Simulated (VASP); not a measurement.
Run report: NaCoO3, single-point calculation (part 1 of 2)

System: NaCoO3 (P1, 5 atoms in the cell).
Method: Kohn-Sham DFT of a periodic cell, PBE, VASP PAW PBE potentials, recommended, spin-polarised (VASP 6.6.1).

The structure derives from a Materials Project entry. It belongs to a series of runs on one base structure; here: scf = ALGO=Normal IMIX=4 AMIX=0.4 BMIX=3.0 MAXMIX=-45 NELMDL=-5 EDIFF=1e-06 NELM=100 AMIX_MAG=1.6 BMIX_MAG=1.0 empty=6; atoms moved at random by about 0.1 A.

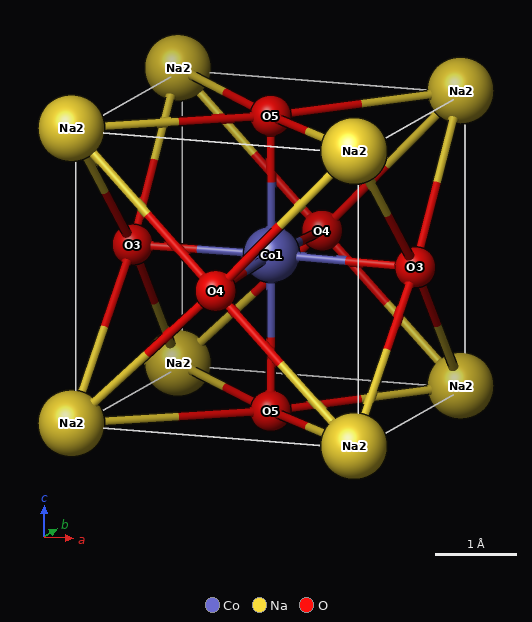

Figure 1. The structure as given in the input (ball-and-stick view of the cell of the calculation, seen slightly off an axis; atoms are numbered from 1 in the order of the input).

INCAR:
```
ALGO = Normal ; AMIX = 0.4
AMIX_MAG = 1.6 ; BMIX = 3.0
BMIX_MAG = 1.0 ; EDIFF = 1E-6
ENCUT = 520 ; GGA = PE
IMIX = 4 ; ISIF = 2
ISMEAR = 0 ; ISPIN = 2
LASPH = True ; LCHARG = False
LMAXMIX = 4 ; LORBIT = 11
LREAL = False ; LWAVE = False
MAGMOM = 2 0 0 0 0 ; MAXMIX = -45
NBANDS = 23 ; NELM = 100
NELMDL = -5 ; PREC = Accurate
SIGMA = 0.05
```

KPOINTS:
```
k-points
0
Gamma
  5 5 5
```

POSCAR:
```
NaCoO3
1.0
    3.7633690000      0.0000000000      0.0000000000
    0.0000000000      3.7633690000      0.0000000000
    0.0000000000      0.0000000000      3.7633690000
Co Na O
1 1 3
Direct
    0.4958940000      0.5218030000      0.5121940000
   -0.0161750000      0.0019750000      0.0070150000
    0.0073400000      0.5142770000      0.5098380000
    0.4947060000      0.0000750000      0.4952570000
    0.4957330000      0.5144660000     -0.0161270000
```

Launched with:
```bash
cat potpaw_PBE.64/Co/POTCAR potpaw_PBE.64/Na_pv/POTCAR potpaw_PBE.64/O/POTCAR > POTCAR
mpirun -np 1 vasp_std > vasp.out
```

OSZICAR:
```
N       E                     dE             d eps       ncg     rms          rms(c)
DAV:   1     0.353871917161E+03    0.35387E+03   -0.16920E+04  5804   0.182E+03
DAV:   2    -0.322036357553E+00   -0.35419E+03   -0.32257E+03  6412   0.450E+02
DAV:   3    -0.412357989832E+02   -0.40914E+02   -0.39797E+02  7011   0.162E+02
DAV:   4    -0.422783246981E+02   -0.10425E+01   -0.10392E+01  6645   0.281E+01
DAV:   5    -0.423039134512E+02   -0.25589E-01   -0.25586E-01  7442   0.416E+00    0.343E+01
DAV:   6    -0.340807762925E+02    0.82231E+01   -0.62651E+01  6266   0.106E+02    0.474E+01
DAV:   7    -0.291698387076E+02    0.49109E+01   -0.22087E+01  5838   0.110E+02    0.161E+01
DAV:   8    -0.274751320648E+02    0.16947E+01   -0.36880E+00  8453   0.368E+01    0.471E+00
DAV:   9    -0.275027614506E+02   -0.27629E-01   -0.69110E-01  7375   0.141E+01    0.302E+00
DAV:  10    -0.275045503748E+02   -0.17889E-02   -0.77929E-02  7707   0.297E+00    0.292E+00
DAV:  11    -0.274649507457E+02    0.39600E-01   -0.28782E-02  9158   0.459E+00    0.121E+00
DAV:  12    -0.274683882865E+02   -0.34375E-02   -0.18124E-02  8826   0.179E+00    0.992E-01
DAV:  13    -0.274676856390E+02    0.70265E-03   -0.56467E-03  7744   0.132E+00    0.588E-01
DAV:  14    -0.274679596945E+02   -0.27406E-03   -0.22334E-03  7891   0.485E-01    0.447E-01
DAV:  15    -0.274663299613E+02    0.16297E-02   -0.16976E-03  8525   0.923E-01    0.210E-01
DAV:  16    -0.274658372057E+02    0.49276E-03   -0.86383E-04  8412   0.322E-01    0.211E-01
DAV:  17    -0.274657699453E+02    0.67260E-04   -0.26061E-04  8870   0.175E-01    0.150E-01
DAV:  18    -0.274657465567E+02    0.23389E-04   -0.19999E-04  9101   0.165E-01    0.889E-02
DAV:  19    -0.274657184974E+02    0.28059E-04   -0.16989E-04  8534   0.187E-01    0.284E-02
DAV:  20    -0.274657161019E+02    0.23955E-05   -0.34200E-05  6666   0.582E-02    0.168E-02
DAV:  21    -0.274657174521E+02   -0.13502E-05   -0.10888E-05  6623   0.384E-02    0.903E-03
DAV:  22    -0.274657177440E+02   -0.29193E-06   -0.96386E-07  5173   0.124E-02
   1 F= -.27465718E+02 E0= -.27463243E+02  d E =-.494914E-02  mag=     3.0878
```

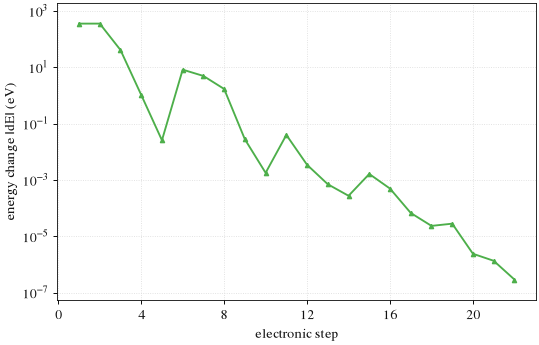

Figure 2. Convergence of the self-consistent field: energy change |dE| against the electronic step. It takes 22 electronic steps. The density is held fixed in the first few steps, and dE rises again when its update begins.

Parts of OUTCAR:
```
AMIX = 0.4
   AMIX_MAG = 1.6
   EDIFF = 1E-6
   ENCUT = 520
   GGA = PE
   IMIX = 4
   ISIF = 2
   ISMEAR = 0
   ISPIN = 2
   LASPH = True
   LORBIT = 11
   LREAL = False
   NELM = 100
   NELMDL = -5
   PREC = Accurate

 Found     63 irreducible k-points:

 Following reciprocal coordinates:
            Coordinates               Weight
  0.000000  0.000000  0.000000      1.000000
  0.200000  0.000000  0.000000      2.000000
  0.000000  0.200000  0.000000      2.000000
  0.000000  0.000000  0.200000      2.000000
  0.400000  0.000000  0.000000      2.000000
  0.000000  0.400000  0.000000      2.000000
   k-points           NKPTS =     63   k-points in BZ     NKDIM =     63   number of bands    NBANDS=     23
   number of dos      NEDOS =    301   number of ions     NIONS =      5
   total plane-waves  NPLWV =  21952
   dimension x,y,z NGX =    28 NGY =   28 NGZ =   28
   dimension x,y,z NGXF=    56 NGYF=   56 NGZF=   56
   ions per type =               1   1   3
   NGX,Y,Z   is equivalent  to a cutoff of  12.37, 12.37, 12.37 a.u.
   NGXF,Y,Z  is equivalent  to a cutoff of  24.74, 24.74, 24.74 a.u.
 SYSTEM =  unknown system
   PREC   = accura    normal or accurate (medium, high low for compatibility)
   ISTART =      0    job   : 0-new  1-cont  2-samecut
   ICHARG =      2    charge: 1-file 2-atom 10-const
   ISPIN  =      2    spin polarized calculation?
   LNONCOLLINEAR =      F non collinear calculations
   LSORBIT =      F    spin-orbit coupling
   LASPH  =      T    aspherical Exc in radial PAW
   ENCUT  =  520.0 eV  38.22 Ry    6.18 a.u.   7.00  7.00  7.00*2*pi/ulx,y,z
   NELM   =    100;   NELMIN=  2; NELMDL= -5     # of ELM steps
   EDIFF  = 0.1E-05   stopping-criterion for ELM
   LREAL  =      F    real-space projection
   EDIFFG = 0.1E-04   stopping-criterion for IOM
   NSW    =      0    number of steps for IOM
   IBRION =     -1    ionic relax: 0-MD 1-quasi-New 2-CG
   NFREE  =      0    steps in history (QN), initial steepest desc. (CG)
   ISIF   =      2    stress and relaxation
   ISYM   =      2    0-nonsym 1-usesym 2-fastsym
   POTIM  = 0.5000    time-step for ionic-motion
   TEBEG  =    0.0;   TEEND  =   0.0 temperature during run
   PSTRESS=    0.0 pullay stress
   NELECT =      34.0000    total number of electrons
   NUPDOWN=      -1.0000    fix difference up-down
   EMIN   =  10.00;   EMAX   =-10.00  energy-range for DOS
   EFERMI =   0.00;   METHOD = LEGACY
   ISMEAR =     0;   SIGMA  =   0.05  broadening in eV -4-tet -1-fermi 0-gaus
   EFERMI_NEDOS =   21; number of points for ismear=-14 and -15
   IALGO  =     38    algorithm
   IMIX   =      4    mixing-type and parameters
     AMIX     =   0.40;   BMIX     =  3.00
     AMIX_MAG =   1.60;   BMIX_MAG =  1.00
  volume/ion in A,a.u.               =      10.66        71.94
  Fermi-wavevector in a.u.,A,eV,Ry     =   1.409260  2.663114 27.021342  1.986013
  Thomas-Fermi vector in A             =   2.531334
   LORBIT       =     11    0 simple, 1 ext, 2 COOP (PROOUT), +10 PAW based schemes
   GGA     = PE    functional components
   LHFCALC =     F    Hartree Fock is set to
   AEXX    =    0.0000 exact exchange contribution
   IVDW    =     0    specifies the selected vdW correction
   LEPSILON=     F    determine dielectric tensor
   LRPA    =     F    only Hartree local field effects (RPA)
 spin polarized calculation
 Gauss-broadening in eV      SIGMA  =   0.05
  energy-cutoff  :      520.00
  volume of cell :       53.30
 maximum number of plane-waves:      1446
   NGX = 13   NGY = 13   NGZ = 13

 number of electron      33.9999995 magnetization       3.0872564

 Free energy of the ion-electron system (eV)
  ---------------------------------------------------
  ext. energy  EPLUGINS =         0.00000000
  ---------------------------------------------------
  free energy    TOTEN  =       -27.46571774 eV

  energy without entropy =      -27.46076860  energy(sigma->0) =      -27.46324317

 E-fermi :   2.8364     XC(G=0): -10.6668     alpha+bet :-11.0964

 val. band max:        2.8298682626   @ k =   0.0000   0.0000   0.2000
 cond. band min:       2.8375290738   @ k =  -0.2000   0.2000   0.2000
 fundamental gap:      0.0076608112
 Fermi energy:         2.8363639883

 spin component 1

 k-point     1 :       0.0000    0.0000    0.0000
  band No.  band energies     occupation
      1     -18.8044      1.00000
      2     -18.8027      1.00000
      3     -18.8015      1.00000
      4     -16.2163      1.00000
      5     -14.5632      1.00000
      6     -14.4854      1.00000
      7      -1.9855      1.00000
      8      -1.9736      1.00000
      9      -1.9657      1.00000
     10      -0.7491      1.00000
     11      -0.6709      1.00000
     12      -0.5380      1.00000
     13       0.4103      1.00000
     14       0.6449      1.00000
     15       1.0502      1.00000
     16       1.1310      1.00000
     17       1.1758      1.00000
     18       1.5677      1.00000
     19       1.7002      1.00000
     20       1.8471      1.00000
     21       8.6762      0.00000
     22      13.7840      0.00000
     23      14.8509      0.00000

 k-point     2 :       0.2000    0.0000    0.0000
  band No.  band energies     occupation
      1     -18.8267      1.00000
      2     -18.8016      1.00000
      3     -18.8004      1.00000
      4     -16.0457      1.00000
      5     -14.5632      1.00000
      6     -14.5305      1.00000
      7      -2.6701      1.00000
      8      -1.9293      1.00000
      9      -1.8983      1.00000
     10      -0.9825      1.00000
     11      -0.9109      1.00000
     12      -0.7323      1.00000
     13       0.2190      1.00000
     14       0.4309      1.00000
     15       0.9466      1.00000
     16       1.3416      1.00000
     17       1.3778      1.00000
     18       1.6027      1.00000
     19       1.8600      1.00000
     20       2.5909      1.00000
     21       9.3909      0.00000
     22      14.1111      0.00000
     23      14.6373      0.00000

 k-point     3 :       0.0000    0.2000    0.0000
  band No.  band energies     occupation
      1     -18.8250      1.00000
      2     -18.8030      1.00000
      3     -18.8004      1.00000
      4     -16.0439      1.00000
      5     -14.5989      1.00000
      6     -14.4977      1.00000
      7      -2.6817      1.00000
      8      -1.9312      1.00000
      9      -1.9165      1.00000
     10      -1.0465      1.00000
     11      -0.9232      1.00000
     12      -0.5776      1.00000
     13       0.1811      1.00000
     14       0.5859      1.00000
     15       0.9254      1.00000
     16       1.2948      1.00000
     17       1.3303      1.00000
     18       1.6169      1.00000
     19       1.7457      1.00000
     20       2.6339      1.00000
     21       9.3928      0.00000
     22      14.1025      0.00000
     23      14.6783      0.00000

 k-point     4 :       0.0000    0.0000    0.2000
  band No.  band energies     occupation
      1     -18.8239      1.00000
      2     -18.8031      1.00000
      3     -18.8014      1.00000
      4     -16.0386      1.00000
      5     -14.6254      1.00000
      6     -14.4761      1.00000
      7      -2.7160      1.00000
      8      -1.9276      1.00000
      9      -1.9191      1.00000
     10      -1.0234      1.00000
     11      -0.9305      1.00000
     12      -0.5586      1.00000
     13       0.1136      1.00000
     14       0.6196      1.00000
     15       0.9678      1.00000
     16       1.2976      1.00000
     17       1.3239      1.00000
     18       1.6408      1.00000
     19       1.7508      1.00000
     20       2.6068      1.00000
     21       9.3932      0.00000
     22      14.1060      0.00000
     23      14.6632      0.00000

 k-point     5 :       0.4000    0.0000    0.0000
  band No.  band energies     occupation
      1     -18.8613      1.00000
      2     -18.7998      1.00000
      3     -18.7985      1.00000
      4     -15.7045      1.00000
      5     -14.6970      1.00000
      6     -14.5320      1.00000
      7      -3.5411      1.00000
      8      -1.7970      1.00000
      9      -1.7451      1.00000
     10      -1.4033      1.00000
     11      -1.3503      1.00000
     12      -0.7256      1.00000
     13      -0.3415      1.00000
     14       0.4413      1.00000
     15       0.7371      1.00000
     16       1.4631      1.00000
     17       1.6457      1.00000
     18       1.9239      1.00000
     19       1.9335      1.00000
     20       3.3983      0.00000
     21      10.9969      0.00000
     22      12.8682      0.00000
     23      15.8784      0.00000
```

The PBE single point behind this (5 atoms in its input) needed 1.8 min (wall time) on one MPI rank of Intel Xeon Platinum 8488C (Sapphire Rapids). The host was shared with other jobs.
